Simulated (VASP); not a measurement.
# FeI2: magnetic orders, part 2 of 3

Aim: compare collinear orders of FeI2. The start is a cell from a database of measured crystal structures.

VASP 6.6.1, plane waves and PAW; the level of theory is named at each step.

So far. Step 2 (Magnetic order, 3 atoms, start order ferro): The largest moment at the end is 3.64 μB, and the moments of the cell sum to 4.00 μB.

The database entry behind the starting cell has ideal inner coordinates that were not refined, so it need not match the best structure at ambient conditions.

## Step 3: Magnetic order, 6 atoms, start order antiferro q=(0,1/2,0)

This step: PBE, DFT+U (Fe d 4.5 eV), spin-polarised, from moments of both signs; plane waves and PAW (Fe, I) (VASP 6.6.1).

System of this step: FeI2. It takes space group P-3m1 (No. 164, trigonal). Conventional cell: a = 4.040 Å, b = 4.040 Å, c = 6.750 Å, α = 90.00°, β = 90.00°, γ = 120.00°. Fe has 6 I at 2.88 Å nearest. I has 3 Fe at 2.88 Å nearest. Farther neighbours and most contacts between anions are not listed.

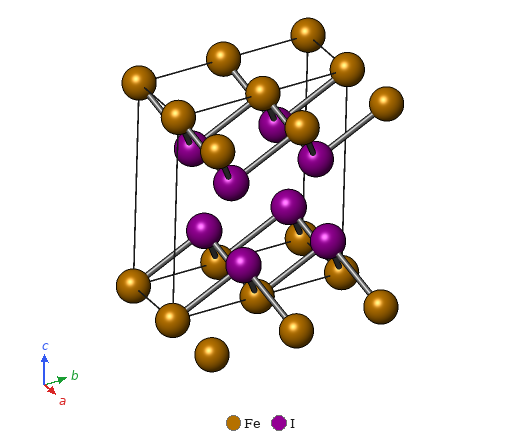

The cell of this step (iron orange, iodine purple). Bonds to atoms that aren't drawn are left out. 2×1×1 cells are drawn. Some periodic images of atoms are drawn too.

INCAR

```
SYSTEM = FeI2
PREC = Accurate
ENCUT = 350
EDIFF = 1E-06
NELM = 150
ISMEAR = -1
SIGMA = 0.1
LREAL = .FALSE.
ALGO = Normal
GGA = PE
NBANDS = 31
ISPIN = 2
MAGMOM = 4 -4 0 0 0 0
LDAU = .TRUE.
LDAUTYPE = 2
LDAUL = 2 -1
LDAUU = 4.5 0
LDAUJ = 0 0
LDAUPRINT = 1
LASPH = .TRUE.
LMAXMIX = 4
LORBIT = 11
LWAVE = .FALSE.
LCHARG = .TRUE.
KPAR = 4
AMIX = 0.2
BMIX = 1E-04
AMIX_MAG = 0.8
BMIX_MAG = 1E-04
```

POSCAR

```
FeI2
1.0
    4.0400000000      0.0000000000      0.0000000000
   -4.0400000000      6.9974852626      0.0000000000
    0.0000000000      0.0000000000      6.7500000000
Fe I
2 4
Direct
    0.0000000000      0.0000000000      0.0000000000
    0.0000000000      0.5000000000      0.0000000000
    0.3333333333      0.3333333334      0.2500000000
    0.3333333333      0.8333333333      0.2500000000
    0.6666666667      0.1666666666      0.7500000000
    0.6666666667      0.6666666666      0.7500000000
```

KPOINTS

```
Automatic mesh
0
Gamma
6 3 4
0 0 0
```

Potentials, in the order of the species: Fe and I (PBE family, release 64).

Launch:

```bash
$ mpirun -np 4 vasp_std
```

Log:

```text
[banner, memory and clock lines left out]
running    4 mpi-ranks, on    1 nodes
 distrk:  each k-point on    1 cores,    4 groups
 distr:  one band on    1 cores,    1 groups

 POSCAR found type information on POSCAR FeI
 POSCAR found :  2 types and       6 ions
 LDA part: xc-table for (Slater+PW92), standard interpolation
 POSCAR, INCAR and KPOINTS ok, starting setup
 FFT: planning ... GRIDC
 FFT: planning ... GRID_SOFT
 FFT: planning ... GRID
 WAVECAR not read
 entering main loop
       N       E                     dE             d eps       ncg     rms          rms(c)
DAV:   1     0.275261703547E+03    0.27526E+03   -0.13368E+04  3472   0.902E+02
DAV:   2     0.129143363519E+02   -0.26235E+03   -0.25129E+03  3542   0.236E+02
DAV:   3    -0.187726596299E+02   -0.31687E+02   -0.30915E+02  4475   0.934E+01
DAV:   4    -0.201377702865E+02   -0.13651E+01   -0.13589E+01  4657   0.226E+01
DAV:   5    -0.201772810124E+02   -0.39511E-01   -0.39476E-01  4543   0.389E+00    0.165E+01
DAV:   6    -0.176321614960E+02    0.25451E+01   -0.13631E+01  4455   0.739E+01    0.147E+01
DAV:   7    -0.180482280164E+02   -0.41607E+00   -0.34607E+00  3990   0.809E+00    0.115E+01
DAV:   8    -0.192940073667E+02   -0.12458E+01   -0.12086E+00  4959   0.882E+00    0.803E+00
DAV:   9    -0.197364057845E+02   -0.44240E+00   -0.84613E-01  4963   0.105E+01    0.476E+00
DAV:  10    -0.199556054794E+02   -0.21920E+00   -0.21082E-01  4697   0.388E+00    0.168E+00
DAV:  11    -0.201000417736E+02   -0.14444E+00   -0.92933E-02  5584   0.656E+00    0.844E-01
DAV:  12    -0.201204040847E+02   -0.20362E-01   -0.27650E-02  4734   0.167E+00    0.578E-01
DAV:  13    -0.201229935971E+02   -0.25895E-02   -0.40066E-03  4796   0.649E-01    0.252E-01
DAV:  14    -0.201248522186E+02   -0.18586E-02   -0.14971E-03  4999   0.449E-01    0.107E-01
DAV:  15    -0.201251070977E+02   -0.25488E-03   -0.56587E-04  5364   0.174E-01    0.664E-02
DAV:  16    -0.201252418979E+02   -0.13480E-03   -0.19005E-04  5616   0.109E-01    0.537E-02
DAV:  17    -0.201253821841E+02   -0.14029E-03   -0.24466E-04  5193   0.130E-01    0.453E-02
DAV:  18    -0.201255742177E+02   -0.19203E-03   -0.10063E-03  5149   0.275E-01    0.327E-02
DAV:  19    -0.201256825995E+02   -0.10838E-03   -0.58245E-04  5475   0.195E-01    0.250E-02
DAV:  20    -0.201257514641E+02   -0.68865E-04   -0.11356E-04  5635   0.929E-02    0.195E-02
DAV:  21    -0.201257884620E+02   -0.36998E-04   -0.12261E-04  5546   0.105E-01    0.169E-02
DAV:  22    -0.201258155509E+02   -0.27089E-04   -0.52789E-05  5805   0.650E-02    0.151E-02
DAV:  23    -0.201258341852E+02   -0.18634E-04   -0.28603E-05  5450   0.457E-02    0.144E-02
DAV:  24    -0.201258547109E+02   -0.20526E-04   -0.51455E-05  5220   0.596E-02    0.144E-02
DAV:  25    -0.201258558455E+02   -0.11346E-05   -0.29776E-06  3735   0.119E-02    0.142E-02
DAV:  26    -0.201258651283E+02   -0.92828E-05   -0.91799E-06  2503   0.280E-02    0.143E-02
DAV:  27    -0.201258858711E+02   -0.20743E-04   -0.70125E-05  5490   0.661E-02    0.153E-02
DAV:  28    -0.201253410041E+02    0.54487E-03   -0.51858E-03  5820   0.634E-01    0.286E-02
DAV:  29    -0.201245994305E+02    0.74157E-03   -0.89821E-03  5776   0.807E-01    0.481E-02
DAV:  30    -0.201245088014E+02    0.90629E-04   -0.55640E-03  5808   0.598E-01    0.517E-02
[...]
DAV:  39    -0.201244719110E+02    0.43114E-03   -0.15532E-02  5668   0.108E+00    0.533E-02
DAV:  40    -0.201251172227E+02   -0.64531E-03   -0.71896E-03  5730   0.679E-01    0.463E-02
DAV:  41    -0.201257305129E+02   -0.61329E-03   -0.89452E-04  5350   0.215E-01    0.372E-02
DAV:  42    -0.201258250248E+02   -0.94512E-04   -0.86921E-05  4842   0.954E-02    0.375E-02
DAV:  43    -0.201258078182E+02    0.17207E-04   -0.37191E-05  5652   0.492E-02    0.376E-02
DAV:  44    -0.201258106959E+02   -0.28777E-05   -0.18726E-06  3533   0.104E-02    0.372E-02
DAV:  45    -0.201258198562E+02   -0.91603E-05   -0.13638E-03  5800   0.332E-01    0.377E-02
DAV:  46    -0.201259212914E+02   -0.10144E-03   -0.11589E-03  5856   0.305E-01    0.290E-02
DAV:  47    -0.201250846424E+02    0.83665E-03   -0.15770E-02  5506   0.115E+00    0.515E-02
DAV:  48    -0.201262554225E+02   -0.11708E-02   -0.86038E-04  3493   0.207E-01    0.262E-02
DAV:  49    -0.201262870866E+02   -0.31664E-04   -0.57265E-05  5288   0.737E-02    0.239E-02
DAV:  50    -0.201262876765E+02   -0.58993E-06   -0.47488E-06  4454   0.198E-02
   1 F= -.20126288E+02 E0= -.20126275E+02  d E =-.250978E-04  mag=     0.0000
```

Wall time 5.4 min (4 MPI ranks of AMD EPYC 7R43, shared host); peak memory 1.4 GiB.

Parts of OUTCAR (step 3):

```text
  LATTYP: Found a simple orthorhombic cell.
 ALAT       =     4.0400000000
 B/A-ratio  =     1.6707920792
 C/A-ratio  =     1.7320508076

 Subroutine GETGRP returns: Found  4 space group operations
 (whereof  4 operations were pure point group operations)

The static configuration has the point symmetry C_2h.

 Found     28 irreducible k-points:

   k-points           NKPTS =     28   k-points in BZ     NKDIM =     28   number of bands    NBANDS=     31

   dimension x,y,z NGX =    28 NGY =   50 NGZ =   42
   dimension x,y,z NGXF=    56 NGYF=  100 NGZF=   84

   ENCUT  =  350.0 eV  25.72 Ry    5.07 a.u.   6.16 12.33 10.30*2*pi/ulx,y,z

   NELECT =      44.0000    total number of electrons

atom =   1  type =  1  l = 2

 onsite density matrix

spin component  1

  0.9631  0.0000  0.0000 -0.0100  0.0000
  0.0000  0.9718  0.0008 -0.0000 -0.0133
  0.0000  0.0008  0.9565 -0.0000  0.0011
 -0.0100 -0.0000 -0.0000  0.9716 -0.0000
  0.0000 -0.0133  0.0011 -0.0000  0.9605

spin component  2

  0.0332  0.0000  0.0000 -0.0306  0.0000
  0.0000  0.3431 -0.1359  0.0000  0.3216
  0.0000 -0.1359  0.0984  0.0000 -0.2247
 -0.0306  0.0000  0.0000  0.0740  0.0000
  0.0000  0.3216 -0.2247  0.0000  0.6549

 occupancies and eigenvectors

  o =  0.0162  v =  0.0000  0.0000  0.0000  0.0000  0.0000 -0.0000  0.1313  0.9540 -0.0000  0.2696      0.0000  0.0000  0.0000  0.0000  0.0000  0.0000  0.0000  0.0000  0.0000  0.0000
  o =  0.0168  v =  0.0000  0.0000  0.0000  0.0000  0.0000  0.8814  0.0000  0.0000  0.4723  0.0000      0.0000  0.0000  0.0000  0.0000  0.0000  0.0000  0.0000  0.0000  0.0000  0.0000
  o =  0.0904  v =  0.0000  0.0000  0.0000  0.0000  0.0000 -0.4723  0.0000  0.0000  0.8814 -0.0000      0.0000  0.0000  0.0000  0.0000  0.0000  0.0000  0.0000  0.0000  0.0000  0.0000
  o =  0.1417  v =  0.0000  0.0000  0.0000  0.0000  0.0000 -0.0000 -0.8528 -0.0300  0.0000  0.5214      0.0000  0.0000  0.0000  0.0000  0.0000  0.0000  0.0000  0.0000  0.0000  0.0000
  o =  0.9385  v =  0.0000  0.0000  0.0000  0.0000  0.0000  0.0000  0.5054 -0.2983  0.0000  0.8096      0.0000  0.0000  0.0000  0.0000  0.0000  0.0000  0.0000  0.0000  0.0000  0.0000
  o =  0.9514  v =  0.0000 -0.5327  0.2639 -0.0000 -0.8041  0.0000  0.0000  0.0000  0.0000  0.0000      0.0000  0.0000  0.0000  0.0000  0.0000  0.0000  0.0000  0.0000  0.0000  0.0000
  o =  0.9564  v = -0.8336  0.0000  0.0000 -0.5524  0.0000  0.0000  0.0000  0.0000  0.0000  0.0000      0.0000  0.0000  0.0000  0.0000  0.0000  0.0000  0.0000  0.0000  0.0000  0.0000
  o =  0.9569  v =  0.0000 -0.1434 -0.9645 -0.0000 -0.2216  0.0000  0.0000  0.0000  0.0000  0.0000      0.0000  0.0000  0.0000  0.0000  0.0000  0.0000  0.0000  0.0000  0.0000  0.0000
  o =  0.9782  v = -0.5524 -0.0000 -0.0000  0.8336 -0.0000  0.0000  0.0000  0.0000  0.0000  0.0000      0.0000  0.0000  0.0000  0.0000  0.0000  0.0000  0.0000  0.0000  0.0000  0.0000
  o =  0.9806  v =  0.0000 -0.8341 -0.0028  0.0000  0.5517  0.0000  0.0000  0.0000  0.0000  0.0000      0.0000  0.0000  0.0000  0.0000  0.0000  0.0000  0.0000  0.0000  0.0000  0.0000

atom =   2  type =  1  l = 2

 onsite density matrix

spin component  1

  0.0332 -0.0000 -0.0000 -0.0306  0.0000
 -0.0000  0.3431 -0.1359 -0.0000  0.3216
 -0.0000 -0.1359  0.0984  0.0000 -0.2247
 -0.0306 -0.0000  0.0000  0.0740  0.0000
  0.0000  0.3216 -0.2247  0.0000  0.6549

spin component  2

  0.9631  0.0000 -0.0000 -0.0100  0.0000
  0.0000  0.9718  0.0008 -0.0000 -0.0133
 -0.0000  0.0008  0.9565 -0.0000  0.0011
 -0.0100 -0.0000 -0.0000  0.9716 -0.0000
  0.0000 -0.0133  0.0011 -0.0000  0.9605

 occupancies and eigenvectors

  o =  0.0162  v = -0.0000  0.1313  0.9540 -0.0000  0.2696  0.0000  0.0000  0.0000  0.0000  0.0000      0.0000  0.0000  0.0000  0.0000  0.0000  0.0000  0.0000  0.0000  0.0000  0.0000
  o =  0.0168  v =  0.8814  0.0000  0.0000  0.4723  0.0000  0.0000  0.0000  0.0000  0.0000  0.0000      0.0000  0.0000  0.0000  0.0000  0.0000  0.0000  0.0000  0.0000  0.0000  0.0000
  o =  0.0904  v =  0.4723 -0.0000 -0.0000 -0.8814 -0.0000  0.0000  0.0000  0.0000  0.0000  0.0000      0.0000  0.0000  0.0000  0.0000  0.0000  0.0000  0.0000  0.0000  0.0000  0.0000
  o =  0.1417  v =  0.0000 -0.8528 -0.0300  0.0000  0.5214  0.0000  0.0000  0.0000  0.0000  0.0000      0.0000  0.0000  0.0000  0.0000  0.0000  0.0000  0.0000  0.0000  0.0000  0.0000
  o =  0.9385  v = -0.0000 -0.5054  0.2983 -0.0000 -0.8096  0.0000  0.0000  0.0000  0.0000  0.0000      0.0000  0.0000  0.0000  0.0000  0.0000  0.0000  0.0000  0.0000  0.0000  0.0000
  o =  0.9514  v =  0.0000  0.0000  0.0000  0.0000  0.0000  0.0000 -0.5327  0.2639 -0.0000 -0.8041      0.0000  0.0000  0.0000  0.0000  0.0000  0.0000  0.0000  0.0000  0.0000  0.0000
  o =  0.9564  v =  0.0000  0.0000  0.0000  0.0000  0.0000 -0.8336 -0.0000 -0.0000 -0.5524 -0.0000      0.0000  0.0000  0.0000  0.0000  0.0000  0.0000  0.0000  0.0000  0.0000  0.0000
  o =  0.9569  v =  0.0000  0.0000  0.0000  0.0000  0.0000 -0.0000  0.1434  0.9645 -0.0000  0.2216      0.0000  0.0000  0.0000  0.0000  0.0000  0.0000  0.0000  0.0000  0.0000  0.0000
  o =  0.9782  v =  0.0000  0.0000  0.0000  0.0000  0.0000 -0.5524 -0.0000 -0.0000  0.8336  0.0000      0.0000  0.0000  0.0000  0.0000  0.0000  0.0000  0.0000  0.0000  0.0000  0.0000
  o =  0.9806  v =  0.0000  0.0000  0.0000  0.0000  0.0000 -0.0000  0.8341  0.0028  0.0000 -0.5517      0.0000  0.0000  0.0000  0.0000  0.0000  0.0000  0.0000  0.0000  0.0000  0.0000

 E-fermi :   4.2871

 spin component 1
 k-point     1 :       0.0000    0.0000    0.0000
  band No.  band energies     occupation
    ...
     18       2.9050      1.00000
     19       2.9747      1.00000
     20       3.0537      1.00000
     21       3.0900      0.99999
     22       3.0941      0.99999
     23       5.6581      0.00000
     24       5.7577      0.00000
     25       5.8648      0.00000
     26       6.7201      0.00000
     27       6.9240      0.00000
    ...

 k-point     2 :       0.1667   -0.0000    0.0000
  band No.  band energies     occupation
    ...
     18       2.1826      1.00000
     19       2.2945      1.00000
     20       2.5792      1.00000
     21       2.9202      1.00000
     22       3.0919      0.99999
     23       5.6088      0.00000
     24       5.8025      0.00000
     25       5.8423      0.00000
     26       6.8052      0.00000
     27       7.0755      0.00000
    ...

 k-point     3 :       0.3333    0.0000    0.0000
  band No.  band energies     occupation
    ...
     18       1.7775      1.00000
     19       2.0763      1.00000
     20       2.1431      1.00000
     21       2.6471      1.00000
     22       2.9450      1.00000
     23       5.5069      0.00001
     24       5.6925      0.00000
     25       5.9101      0.00000
     26       6.6260      0.00000
     27       7.2714      0.00000
    ...

 k-point     4 :       0.5000    0.0000    0.0000
  band No.  band energies     occupation
    ...
     18       1.6578      1.00000
     19       1.8527      1.00000
     20       1.9345      1.00000
     21       2.7013      1.00000
     22       2.9372      1.00000
     23       5.3962      0.00002
     24       5.5512      0.00000
     25       5.9278      0.00000
     26       6.4071      0.00000
     27       7.2772      0.00000
    ...

  Total        1.8669167      0.7730438      0.2147228      0.0000000     -0.3018420      0.0000000
  in kB       15.6750303      6.4906409      1.8028587      0.0000000     -2.5343299      0.0000000
  external PRESSURE =       7.9895099 kB  Pullay stress =       0.0000000 kB

  energy-cutoff  :      350.00
  volume of cell :      190.82
      direct lattice vectors                 reciprocal lattice vectors
     4.040000000  0.000000000  0.000000000     0.247524752  0.142908482  0.000000000
    -4.040000000  6.997485263  0.000000000     0.000000000  0.142908482  0.000000000
     0.000000000  0.000000000  6.750000000     0.000000000  0.000000000  0.148148148

 POSITION                                       TOTAL-FORCE (eV/Angst)
 -----------------------------------------------------------------------------------
      0.00000      0.00000      0.00000         0.000000     -0.000000      0.000000
     -2.02000      3.49874      0.00000        -0.000000     -0.000000      0.000000
     -0.00000      2.33250      1.68750        -0.000000     -0.034414     -0.301661
     -2.02000      5.83124      1.68750        -0.000000     -0.034414     -0.301661
      2.02000      1.16625      5.06250         0.000000      0.034414      0.301661
      0.00000      4.66499      5.06250         0.000000      0.034414      0.301661
 -----------------------------------------------------------------------------------
    total drift:                               -0.000000      0.000000      0.000000

  FREE ENERGIE OF THE ION-ELECTRON SYSTEM (eV)
  ---------------------------------------------------
  free  energy   TOTEN  =       -20.1262876765 eV

  energy  without entropy=      -20.1262625787  energy(sigma->0) =      -20.12627513

 total charge
# of ion       s       p       d       tot
------------------------------------------
    1        0.288   0.261   6.011   6.560
    2        0.288   0.261   6.011   6.560
    3        1.511   2.791   0.018   4.321
    4        1.511   2.791   0.018   4.321
    5        1.511   2.791   0.018   4.321
    6        1.511   2.791   0.018   4.321
--------------------------------------------------
tot          6.620  11.686  12.096  30.402

 magnetization (x)
# of ion       s       p       d       tot
------------------------------------------
    1        0.029   0.020   3.616   3.665
    2       -0.029  -0.020  -3.616  -3.665
    3       -0.002  -0.008  -0.000  -0.010
    4        0.002   0.008   0.000   0.010
    5        0.002   0.008   0.000   0.010
    6       -0.002  -0.008  -0.000  -0.010
--------------------------------------------------
tot          0.000   0.000   0.000   0.000

[... 6 further parts left out ...]
```

The magnetic state follows from one typed start and may not be the lowest. The gap is read on the k-mesh alone, so it is an upper bound where the band edges lie off the mesh.

Numbers from this step:

* electronic cycles: 50
* electrons: 44
* free energy (TOTEN): -20.13 eV
* Fermi energy: 4.287 eV
* metallic: no
* gap on the k-mesh: 2.109 eV
* least direct gap on the k-mesh: 2.335 eV

Spin moment in the PAW sphere by atom:

| atom | spin moment in the PAW sphere (μB) |
| --- | --- |
| Fe1 | 3.67 |
| Fe2 | -3.67 |
| I3 | -0.01 |
| I4 | 0.01 |
| I5 | 0.01 |
| I6 | -0.01 |

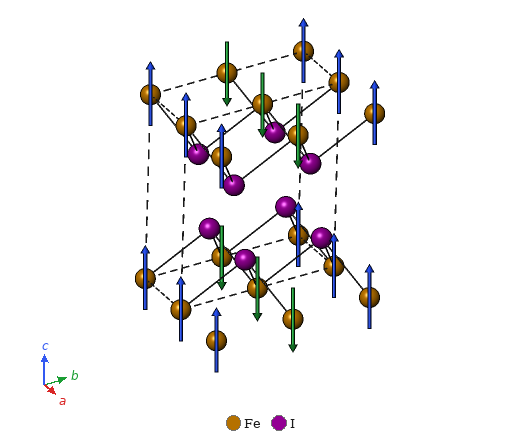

Spin moment in the PAW sphere as arrows, the longest 3.67 μB. Up and down stand for the sign. Arrows give size and sign along the axis of quantisation, drawn up and down the page. The two directions have two colours. Bonds to atoms that aren't drawn are left out. 2×1×1 cells are drawn. Some periodic images of atoms are drawn too.

Force by atom:

```csv
atom,x (eV/Å),y (eV/Å),z (eV/Å),size
Fe1,0.000,0.000,0.000,0.000
Fe2,0.000,0.000,0.000,0.000
I3,0.000,-0.034,-0.302,0.304
I4,0.000,-0.034,-0.302,0.304
I5,0.000,0.034,0.302,0.304
I6,0.000,0.034,0.302,0.304
```

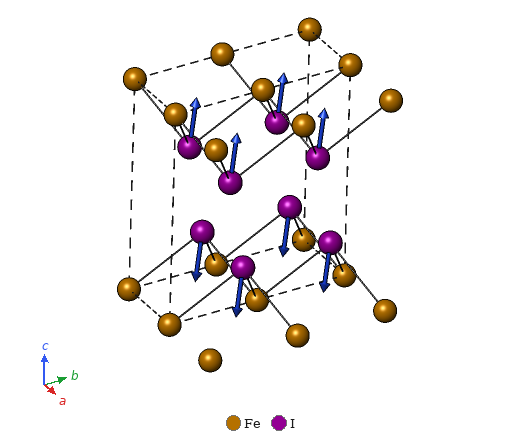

Force as arrows, the longest 0.304 eV/Å. Bonds to atoms that aren't drawn are left out. 2×1×1 cells are drawn. Some periodic images of atoms are drawn too.

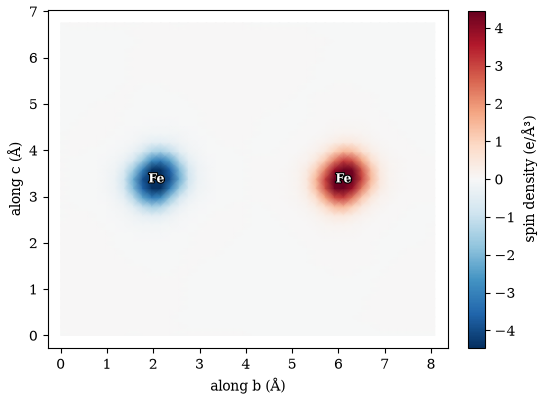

Spin density in the bc plane at fractional x = 0.000, with atoms of Fe within 0.2 Å of it. The map starts off the cell's origin, so that atoms lie inside it.

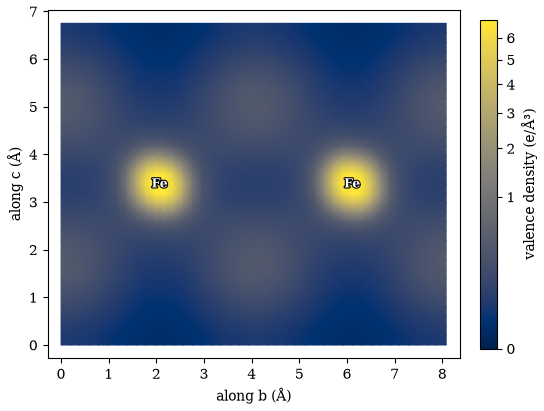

Valence density in the bc plane at fractional x = 0.000, with atoms of Fe within 0.2 Å of it. It is the smooth field of the valence electrons, not physical close to the nuclei. The map starts off the cell's origin, so that atoms lie inside it. The colour scale is stretched toward low values.

The largest moment at the end is 3.67 μB, and the moments of the cell sum to 0.00 μB.

(Part 2 of 3 ends here.)

[Lines on the potential files, build, host, timing and source positions are cut from VASP's logs without a mark.]

[Logs are printed without paths, hosts, clocks, repeated set-up lines and the standing remarks that a program may print on its own settings, such as how far it seeks lower states.]

[Hosts, paths, dates, database ids (printed as entryN), source tags and the programs' standing remarks are cut or masked in the printed files.]

[Runs that stopped without an error message from VASP are left out.]

[In band tables of VASP the shares of atoms and orbitals are scaled to a sum of 1 inside the atoms' spheres.]
